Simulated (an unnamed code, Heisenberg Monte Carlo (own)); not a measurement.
# NaNiO2: the spin model worked by hand

Given the computed couplings of NaNiO2, work out by hand what they imply, and check the program's own numbers.

Program: the unnamed code. Level of theory: PBEsol with U = 6 eV on Ni d; plane-wave spin-polarised DFT, collinear, PAW, exchange couplings from one run's states; PAW set soft_1. Results are calculated unless marked as measured.

The experiments to compare with:

For NaNiO2, monoclinic Jahn-Teller distorted layered structure (30 g polycrystalline, solid-state synthesis in O2), “Ordering and Spin Waves in NaNiO2 : A Stacked Quantum Ferromagnet” (2004, arxiv:cond-mat/0409727) gives, by SQUID susceptibility and neutron diffraction: ordering temperature (Neel temperature) about 23 K [rounded order parameter near the transition; FC/ZFC splitting below about 10 K indicates …].

In doubt: couplings from runs with rigid moments are approximate, which bears on exchange couplings and what follows from them.

### Step 1. The starting structure

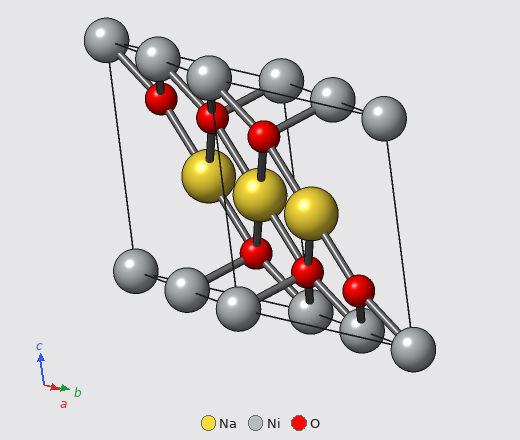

The cell as given, slightly off an axis (sodium yellow, nickel light grey, oxygen red). Bonds to atoms that aren't drawn are left out. Some periodic images of atoms are drawn too.

### Step 2. The couplings

Contents of input.yaml:

```yaml
crystal:
  lattice:
    - [5.33, -2.86, 0.0]
    - [5.33, 0.0, 0.0]
    - [-1.9576592612, 0.0, 5.2359975379]
  atoms:
    - { symbol: Na, position: [0.0, 0.5, 0.5] }
    - { symbol: Na, position: [0.5, 0.5, 0.5] }
    - { symbol: Ni, position: [0.0, 0.0, 0.0], spin: 1.1 }
    - { symbol: Ni, position: [0.5, 0.0, 0.0], spin: -1.1 }
    - { symbol: O, position: [0.0, 0.278, 0.795] }
    - { symbol: O, position: [0.5, 0.278, 0.795] }
    - { symbol: O, position: [0.0, 0.722, 0.205] }
    - { symbol: O, position: [0.5, 0.722, 0.205] }
magnetization:
  spin_polarized: true
kpoints:
  mp_grid: { grid: [6, 12, 6] }
  band_path:
    path:
      - [0.0, 0.0, 0.0]
      - [-0.5, 0.0, 0.0]
      - [-0.5, 0.0, 0.5]
      - [0.0, 0.0, 0.5]
      - [0.0, 0.0, 0.0]
      - [-0.5, -0.5, 0.5]
      - [-1.0, -0.5, 0.5]
    npoints: 11
hamiltonian:
  xc: pbesol
  hubbard:
    sites: [{ species: Ni, l: d, u_eff: 6.0, starting_ns: occupation_matrices }]
    projectors: ortho-atomic
  pseudopotentials: { kind: paw, paw: { folder: soft_1 }, xc_functional: pbe }
scf:
  occupations: { method: fermi_dirac, width: 0.05 }
  lower_state_search: "off"
output:
  write_bands: true
  eigenstates:
    nscf_kmesh: { grid: [6, 12, 6] }
    top_band: c78
    exchange_couplings: { magnetic: [{ species: Ni }] }
checkpoint:
  read: ground.run
```

On the command line:

```bash
$ dft run input.yaml --threads 4 --pin off --max-ram 8192MiB --backend cpu --events-out ev --progress --plain --runs-dir out
```

Numbers of over 12 decimals in the logs are rounded to 6 here.

What it wrote:

```text
[...]
k-point 0 ↑: bands = [... 35 lower, 7.3403, 7.5303, 7.7498, 8.5177, 9.7056, 11.1967, 11.4810, 13.0639, ... 6 higher]
  k-point 1 ↑: bands = [... 35 lower, 7.1510, 7.5130, 7.7043, 8.4870, 9.7125, 11.2014, 11.4842, 13.4016, ... 6 higher]
  k-point 2 ↑: bands = [... 35 lower, 6.8534, 7.4786, 7.6417, 8.4294, 9.7256, 11.2110, 11.4837, 14.2376, ... 6 higher]
  k-point 133 ↓: bands = [... 35 lower, 7.1939, 7.3604, 7.3805, 7.4514, 9.6524, 11.0825, 11.1764, 15.8086, ... 6 higher]
Occupation matrices written to <dir>
[key lines of the parts left out:]
SCF converged after 20 iterations
Magnetization: -0.0000 μB (39.0000 up, 39.0000 down)
Free energy (F): -16799.489196 eV
Fermi energy:    8.635659 eV
```

Elapsed: 22 min, on 4 threads of Arm Neoverse V1, shared host; peak memory 2.3 GiB; 87 min of CPU time.

This run about the antiferromagnetic state, at constrained moments, gave the couplings below. The convention is E = −Σ J_ij e_i·e_j over ordered pairs of unit vectors, so every pair counts twice and J > 0 favours parallel moments. The Ni atoms that carry the moments see the same couplings, so one of them stands for all; s is +1 for neighbours whose moment is parallel in this state and −1 for opposed ones.

| distance (Å) | neighbours z | s | J (meV) |
| --- | --- | --- | --- |
| 2.86 | 2 | +1 | 2.33 |
| 3.02 | 4 | -1 | -0.441 |
| 5.05 | 4 | -1 | 0.0162 |
| 5.33 | 2 | +1 | -0.0798 |
| 5.47 | 4 | -1 | 0.0256 |
| 5.59 | 2 | +1 | -0.00445 |
| 5.72 | 2 | +1 | 0.04 |
| 6.05 | 4 | +1 | 0.925 |
| 6.23 | 2 | +1 | 0.0832 |
| 6.28 | 4 | +1 | 0.202 |

Shells beyond 6.28 Å are left out: from this cut on the running sum stays, over the next shells, within 2.5 % of the sum out to 11.5 Å, so closeness to the program's value is partly built in; the exercise shows the formula.

### Step 3. Mean-field temperature

Replace the neighbours of one spin by their thermal mean, ⟨e_j⟩ = s_j m ẑ. Since each pair enters the energy twice, the spin feels E = −h e_z with h = 2 J₀ m and J₀ = Σ z s J. A classical unit vector in this field has m = L(h/k_BT), and the Langevin function starts as L(x) ≈ x/3. A solution with m ≠ 0 first appears where 2 J₀/(3 k_BT) = 1.

| distance (Å) | z × s × J | term (meV) | running J₀ (meV) | 2 J₀/3k_B (K) |
| --- | --- | --- | --- | --- |
| 2.86 | 2 × (+1) × (2.33) | 4.66 | 4.66 | 36.1 |
| 3.02 | 4 × (-1) × (-0.441) | 1.76 | 6.42 | 49.7 |
| 5.05 | 4 × (-1) × (0.0162) | -0.0648 | 6.36 | 49.2 |
| 5.33 | 2 × (+1) × (-0.0798) | -0.160 | 6.20 | 48.0 |
| 5.47 | 4 × (-1) × (0.0256) | -0.102 | 6.10 | 47.2 |
| 5.59 | 2 × (+1) × (-0.00445) | -0.0089 | 6.09 | 47.1 |
| 5.72 | 2 × (+1) × (0.04) | 0.08 | 6.17 | 47.7 |
| 6.05 | 4 × (+1) × (0.925) | 3.7 | 9.87 | 76.3 |
| 6.23 | 2 × (+1) × (0.0832) | 0.166 | 10.0 | 77.6 |
| 6.28 | 4 × (+1) × (0.202) | 0.808 | 10.8 | 83.9 |

With k_B = 0.08617 meV/K: T = 2 × 10.84 / (3 × 0.08617) = 83.9 K. The program, summing all shells, gives 83.9 K.

### Step 4. Energies of other orders

The energy of a collinear order is −Σ z s J a spin, with the signs s of that order. Summed by program over every pair out to 11.5 Å, against the free energies of self-consistent runs at a smearing of 0.05 eV (meV a magnetic atom, above «antiferro q=(1/2,1/2,0) +−»; q in fractions of the reciprocal vectors of the smallest cell):

| typed order | from the couplings | self-consistent | largest moment (μB) |
| --- | --- | --- | --- |
| ferro + | 3.28 | 1.33 | 1.13 |
| antiferro q=(1/2,1/2,1/2) +− | 2.03 | 2.02 | 1.12 |
| antiferro q=(0,0,1/2) +− | 5.01 | 4.23 | 1.12 |
| antiferro q=(0,1/2,0) +− | 12.4 | 11.8 | 1.09 |

### Step 5. What came out

```json
{"J₀ from the table": "10.8 meV", "mean-field temperature by hand": "83.9 K", "mean-field temperature of the program": "83.9 K"}
```

The table gives J₀ = 10.8 meV and a mean-field temperature of 83.9 K, 0.062 % from the program's value. Summed by distance, the neighbours at 2.86 Å support the order most, with 4.66 meV. The couplings miss the energies of the other orders by up to 146 %; leaving out the last 1 Å of pairs moves the sums by up to 0.0213 meV. Fluctuations lower the estimate: 61.7 K by Tyablikov, 61.3 K by Monte Carlo (own code), smoothed heat-capacity peak and 67.5 K by its susceptibility peak, against 83.9 K in mean field. Possible causes of the miss against experiment: the U used is a customary value (see the range over U).

To bear in mind: The temperatures are classical; the common factor (S+1)/S = 3 would raise each of them and widen every miss. On simple test lattices, Monte Carlo cells of this size put the heat-capacity peak about 5 % under the transition. In sibling runs with other settings (the kind of rotation, the Hubbard U and strain; 12 of 12 at rigid moments) this order is in none of them the lowest by its couplings. This exercise is set only for crystals whose listed pairs give the program's mean-field value within 4 %, so that agreement is no test of the method. Temperatures are for classical spins of fixed length. The cell is a database entry; whether it is the phase that this substance takes at low temperature was not checked, so the results belong to this structure alone. The program's own search for lower states was off in the run that this rests on.

Calculation against experiment:

| quantity | measured | mean field, by hand | Tyablikov | Monte Carlo (own code), smoothed heat-capacity peak | its susceptibility peak |
| --- | --- | --- | --- | --- | --- |
| ordering temperature (K) | 23 | 83.9 (+264.7 %) | 61.7 (+168.3 %) | 61.3 (+166.4 %) | 67.5 (+193.3 %) |

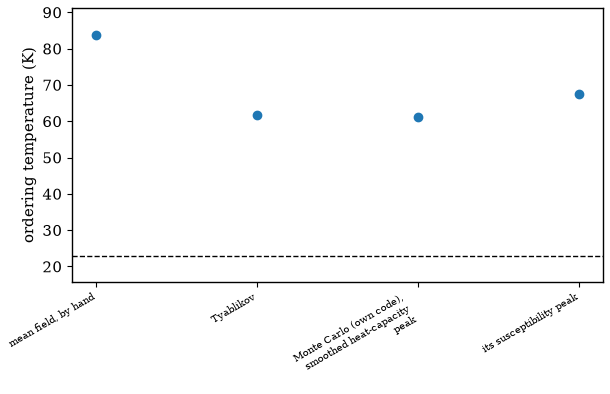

The ordering temperature by level; the dashed line is the measured value.

Measured values from arxiv:cond-mat/0409727 (2004).

**Verdict.** For the ordering temperature, of the levels listed nearest comes Monte Carlo (own code), smoothed heat-capacity peak (+166.4 %) and farthest mean field, by hand (+264.7 %). No cell relaxation is part of this session.

[Logs and program files are shortened in this print: banners, set-up blocks, solver, clock and traceback lines can be left out without a mark of their own.]

[Logs are printed without paths, hosts, clocks, repeated set-up lines and the standing remarks that a program may print on its own settings, such as how far it seeks lower states.]

[Hosts, paths, dates, database ids (printed as entryN), source tags and the programs' standing remarks are cut or masked in the printed files.]

[Where a cell is said to come from a database of computed structures, the database is the Materials Project.]
